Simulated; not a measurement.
# Si₂H₄Br₂: inputs that go wrong

Aim: try 3 inputs for Si₂H₄Br₂ as typed, read how each ends, and find what has to change.

Computed with an electronic-structure code, Gaussian basis. Level: the settings change from run to run.

**1. The molecule**

The geometry comes from an earlier relaxation with PBE0-D4 in a triple-zeta def2 set; it is a stationary point, not always the lowest conformer.

8 atoms, charge 0, spin multiplicity 1.

Atoms are counted from 1 here; the program's logs count them from 0.

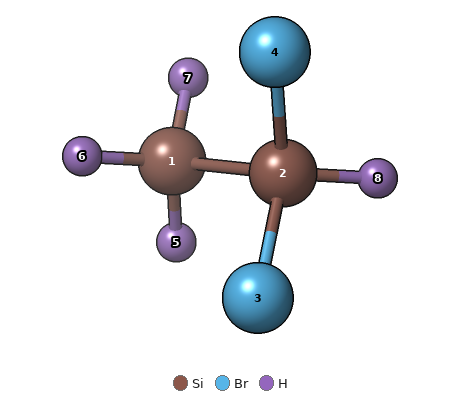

The structure; silicon brown, bromine blue, hydrogen purple; atoms are numbered from 1 in the order of the file.

As a file:

```xyz
8

Si   -0.37397    1.17935    0.05984
Si    0.18878   -1.08559    0.01770
Br    2.07426   -1.37625    1.15427
Br    0.47508   -1.71270   -2.09325
H    -0.55539    1.61388    1.46918
H     0.73343    1.93939   -0.57163
H    -1.63491    1.38574   -0.69875
H    -0.81518   -2.00104    0.60685
```

**2. Input 1**

Contents of in.yaml:

```yaml
crystal:
  periodic: [false, false, false]
  atoms:
    - {symbol: Si, position_ang: [-0.251305, 0.792525, 0.040211]}
    - {symbol: Si, position_ang: [0.126858, -0.625301, 0.010196]}
    - {symbol: Br, position_ang: [1.194772, -0.924838, 0.775667]}
    - {symbol: Br, position_ang: [0.319256, -1.150934, -1.406661]}
    - {symbol: H, position_ang: [-0.373224, 1.084530, 0.846248]}
    - {symbol: H, position_ang: [0.422453, 1.303274, -0.329261]}
    - {symbol: H, position_ang: [-1.098659, 0.931220, -0.469563]}
    - {symbol: H, position_ang: [-0.469541, -1.344696, 0.349544]}
basis:
  gaussian: {orbitals: def2-mTZVP}
magnetization: {spin_polarized: true, initial_magnetization: 0}
hamiltonian: {xc: {name: PBEsol}}
output: {forces: true}
```

On the command line:

```console
> dft run in.yaml --threads 4 --pin off --events-out ev --progress --plain --max-ram 10444MiB
```

The log of the run, cut to the lines that bear on the results:

```text
Functional definition: PBEsol
  name "PBEsol"
  cite "Perdew et al., Phys. Rev. Lett. 100, 136406 (2008) doi:10.1103/PhysRevLett.100.136406"
  cite "Perdew, Burke & Ernzerhof, Phys. Rev. Lett. 77, 3865 (1996) doi:10.1103/PhysRevLett.77.3865"
  parent pbesol
[...]
1336 factors; their error is unknown
[...]
mean field -155682.97025997 eV, -5721.2436313464 hartree, gradient 2.5e-5 eV, S^2 0.000000; 0 other end points of the search recorded, 0 dependent functions left out
[...]
reference -155682.97029682 eV, -5721.2436327007 hartree; 51, 51 occupied and 77, 77 virtual orbitals, 1336 factors
Total energy: -155682.97029682 eV, -5721.2436327007 hartree
Atom 0 at    -0.251305     0.792525     0.040211 Å, force   -15.105296     8.692724   -16.731597 eV/Å
Atom 1 at     0.126858    -0.625301     0.010196 Å, force   -58.045697     8.944707   -22.260581 eV/Å
Atom 2 at     1.194772    -0.924838     0.775667 Å, force    90.852864   -23.609131    67.100105 eV/Å
Atom 3 at     0.319256    -1.150934    -1.406661 Å, force     5.458653   -19.554031   -56.837013 eV/Å
Atom 4 at    -0.373224     1.084530     0.846248 Å, force    -7.690976    18.532972    50.572084 eV/Å
Atom 5 at     0.422453     1.303274    -0.329261 Å, force    30.885455    22.401006   -16.974219 eV/Å
Atom 6 at    -1.098659     0.931220    -0.469563 Å, force   -25.069459     4.887226   -15.263167 eV/Å
Atom 7 at    -0.469541    -1.344696     0.349544 Å, force   -21.285543   -20.295473    10.394388 eV/Å
Dipole moment:     0.051476    -0.053909     0.040008 e Å
```

Wall time 2.7 s (4 threads of Intel Xeon Platinum 8259CL at 2.50GHz, shared host); peak memory 0.45 GiB.

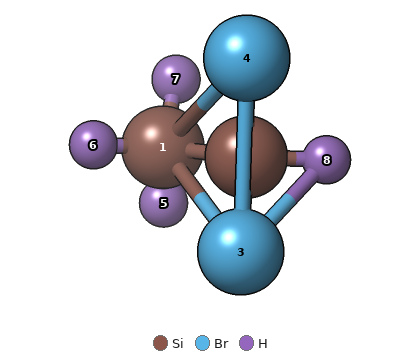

The geometry of this input.

What is wrong: It ended without an error, which proves nothing about the input. The geometry is squeezed well below its size. The shortest distance is 0.87 Å (Si1–H5), against 1.48 Å in the relaxed molecule. Its coordinates are also moved off the relaxed structure. Its energy is no property of the relaxed molecule. Cure: use the relaxed coordinates.

**3. Input 2**

Contents of in.yaml:

```yaml
crystal:
  periodic: [false, false, false]
  atoms:
    - {symbol: Si, position_ang: [-0.944705, 2.572803, 0.172778]}
    - {symbol: Si, position_ang: [0.358290, -2.322347, 0.063260]}
    - {symbol: Br, position_ang: [4.513585, -3.010727, 2.623681]}
    - {symbol: Br, position_ang: [0.927370, -3.630372, -4.611425]}
    - {symbol: H, position_ang: [-1.169344, 3.700183, 3.246452]}
    - {symbol: H, position_ang: [1.638961, 4.354058, -1.267428]}
    - {symbol: H, position_ang: [-3.651905, 3.082874, -1.622617]}
    - {symbol: H, position_ang: [-1.936771, -4.455798, 1.311220]}
basis:
  gaussian: {orbitals: def2-mTZVPP}
hamiltonian: {xc: {name: PBE0}, dispersion: d3bj}
output: {forces: true}
```

Same command.

The log of the run, cut to the lines that bear on the results:

```text
Functional definition: PBE0
  name "PBE0"
  cite "Adamo & Barone, J. Chem. Phys. 110, 6158 (1999) doi:10.1063/1.478522"
  cite "Perdew, Burke & Ernzerhof, Phys. Rev. Lett. 77, 3865 (1996) doi:10.1103/PhysRevLett.77.3865"
  parent pbe
[...]
1326 factors; integrals over basis functions are off by at most 3.6e-4 eV
[...]
mean field -155865.24774486 eV, -5727.9422053640 hartree, gradient 8.3e-9 eV, S^2 0.000000; 10 other end points of the search recorded, 0 dependent functions left out
[...]
reference -155865.24779660 eV, -5727.9422072657 hartree; 51, 51 occupied and 95, 95 virtual orbitals, 1326 factors
Total energy: -155865.34050828 eV, -5727.9456143568 hartree
Atom 0 at    -0.944705     2.572803     0.172778 Å, force    -0.335685     1.206679     0.073015 eV/Å
Atom 1 at     0.358290    -2.322347     0.063260 Å, force    -0.670294    -1.035143     0.359857 eV/Å
Atom 2 at     4.513585    -3.010727     2.623681 Å, force    -0.328089     0.064894    -0.187267 eV/Å
Atom 3 at     0.927370    -3.630372    -4.611425 Å, force    -0.061084     0.121225     0.389617 eV/Å
Atom 4 at    -1.169344     3.700183     3.246452 Å, force     0.070687    -0.489258    -1.255532 eV/Å
Atom 5 at     1.638961     4.354058    -1.267428 Å, force    -0.779315    -0.577613     0.434606 eV/Å
Atom 6 at    -3.651905     3.082874    -1.622617 Å, force     1.080088    -0.229145     0.740124 eV/Å
Atom 7 at    -1.936771    -4.455798     1.311220 Å, force     1.023692     0.938361    -0.554421 eV/Å
Dipole moment:    -1.674344     1.540372     0.670938 e Å
```

It took 40 s on 4 threads of Intel Xeon Platinum 8259CL at 2.50GHz, shared host; peak memory 0.55 GiB.

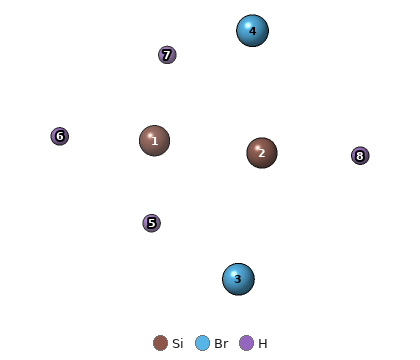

The geometry of this input.

**Diagnosis.** It ended without an error, which proves nothing about the input. The geometry is stretched to more than twice its size. The shortest distance is 3.28 Å (Si1–H5), against 1.48 Å in the relaxed molecule. Its coordinates are also moved off the relaxed structure. Its energy is no property of the relaxed molecule. Cure: use the relaxed coordinates.

**4. Input 3**

Contents of in.yaml:

```yaml
crystal:
  periodic: [false, false, false]
  atoms:
    - {symbol: Si, position_ang: [-0.342275, 1.396785, 0.002908]}
    - {symbol: Si, position_ang: [0.196077, -0.954616, -0.179206]}
    - {symbol: Br, position_ang: [2.271129, -1.415319, 1.266954]}
    - {symbol: Br, position_ang: [0.483282, -1.902234, -2.438946]}
    - {symbol: H, position_ang: [-0.572686, 1.647636, 1.594797]}
    - {symbol: H, position_ang: [0.776744, 2.231613, -0.499420]}
    - {symbol: H, position_ang: [-1.892235, 1.524685, -0.828043]}
    - {symbol: H, position_ang: [-0.847709, -2.450683, 0.670395]}
basis:
  gaussian: {orbitals: def2-TZVPP, fitting: {mean_field: def2-universal-jkfit}}
hamiltonian: {xc: {name: PBE0-DH}}
relax: {f_tol: 0.001, max_steps: 2}
output: {forces: true}
```

Launched as before.

The log of the run:

```text
Functional definition: PBE0-DH
  name "PBE0-DH"
  cite "Brémond & Adamo, J. Chem. Phys. 135, 024106 (2011) doi:10.1063/1.3604569"
  cite "Perdew, Burke & Ernzerhof, Phys. Rev. Lett. 77, 3865 (1996) doi:10.1103/PhysRevLett.77.3865"
  parameter a = 1/2
  parameter c = 1/8
  exchange = (1 - a)*pbe_x + a*exact_x
  correlation = (1 - c)*pbe_c + c*(mp2_os + mp2_ss)
860 factors; integrals over basis functions are off by at most 1.3e0 eV
mean field evaluation 1: about -155880.0000 eV, gradient 1.6e1 eV
mean field evaluation 2: about -155879.9991 eV, gradient 1.6e1 eV
mean field evaluation 4: about -155881.0524 eV, gradient 1.9e0 eV
mean field evaluation 8: about -155881.0641 eV, gradient 3.7e-2 eV
mean field evaluation 16: about -155881.0641 eV, gradient 5.2e-6 eV
mean field -155881.06413032 eV, -5728.5234468092 hartree, gradient 1.7e-6 eV, S^2 0.000000; 0 other end points of the search recorded, 0 dependent functions left out
28 core orbitals not correlated: weight in the atoms' cores, before any rotation towards them, 1.000 or more for the frozen orbitals, at most 0.000 for the correlated occupied ones
reference -155881.06415429 eV, -5728.5234476901 hartree; 23, 23 occupied and 185, 185 virtual orbitals, 860 factors
second order -26.65171995 eV of doubles, -0.00000000 eV of singles
the calculation of the forces begins
relax step   1: F+E_penalty+E_count = -155884.39559532 eV  Δ(F+E_penalty+E_count) = +0.000e0 eV  max|allowed force component| = 3.876e0 eV/Å  Δτ_max = 0.0000 Å  (41 SCF iters, accepted)
these checks for a lower state are left out or cut short: starts, cluster_reference, orbital_swaps, neighbouring_geometries, increment
860 factors; integrals over basis functions are off by at most 1.2e0 eV
mean field -155883.31573289 eV, -5728.6061916773 hartree, gradient 4.0e-6 eV, S^2 0.000000; 0 other end points of the search recorded, 0 dependent functions left out
28 core orbitals not correlated: weight in the atoms' cores, before any rotation towards them, 1.000 or more for the frozen orbitals, at most 0.000 for the correlated occupied ones
reference -155883.31575653 eV, -5728.6061925460 hartree; 23, 23 occupied and 185, 185 virtual orbitals, 860 factors
second order -26.32824271 eV of doubles, -0.00000000 eV of singles
the calculation of the forces begins
relax step   2: F+E_penalty+E_count = -155886.60676323 eV  Δ(F+E_penalty+E_count) = -2.211e0 eV  max|allowed force component| = 2.060e0 eV/Å  Δτ_max = 0.1950 Å  (40 SCF iters, accepted)
Error: geometry relaxation did not converge after 2 steps: max|allowed force component| = 2.06e0 eV/Å (threshold 1.0e-3). Raise `relax.max_steps` over both its present limit and 2, loosen `relax.f_tol`, or start from a geometry closer to equilibrium. Where this run's directory can be resumed (`checkpoint.write`), a resume goes on for up to `relax.max_steps` more
```

Run time: 24 s. Hardware: 4 threads of Intel Xeon Platinum 8259CL at 2.50GHz, shared host; peak memory 0.71 GiB.

Diagnosis: The run did not converge. The relaxation is allowed too few steps for its threshold. The start was also shaken off the relaxed geometry, so there is far to go. Its coordinates are also moved off the relaxed structure. Fix: raise relax.max_steps.

**5. How the tries ended**

```tsv
input	level	ended	cause	time
1	PBEsol/def2-mTZVP	converged	the geometry is squeezed well below its size	2.7 s
2	PBE0/def2-mTZVPP	converged	the geometry is stretched to more than twice its size	40 s
3	PBE0-DH/def2-TZVPP	not converged	the relaxation is allowed too few steps for its threshold	24 s
```

2 converged, 1 not converged. The dangerous case is the input that converges on a wrong geometry, charge, spin, basis or grid: often only a look at the input shows it.
